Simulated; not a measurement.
# Sr on the Cd site in SrCd₂P₂: how the atoms around it move

Sr on the Cd site in SrCd₂P₂, a crystal with space group P3̄m1: charge state −1, in a supercell of 40 atoms whose total spin moment was set to 1 μB. The atoms were relaxed with PBEsol.

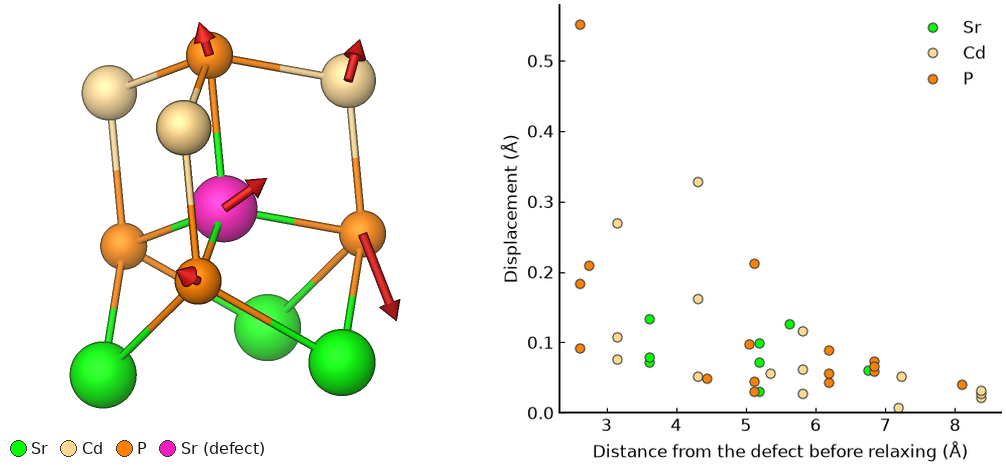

Left: the surroundings of the defect before relaxing, with arrows 3 times as long as the displacements. Right: how far each other atom moves.

The nearest neighbours of the Sr atom are four P. Their distance from it grows from 2.65 to 2.83 Å on average. Most of their motion is sideways. Sr itself leaves the site's centre by 0.31 Å. The largest displacement of another atom is 0.55 Å; beyond 4.3 Å, half the shortest distance between a defect and its periodic image, no atom moves by more than 0.22 Å.

Run time: 3.1 min on 4 threads of Intel Xeon Platinum 8488C (Sapphire Rapids), shared host (relaxation of atoms, PBEsol, spin-polarised, Sr9Cd15P16, 40 atoms, charge -1, k-mesh 1×1×1, cutoff 420 eV).
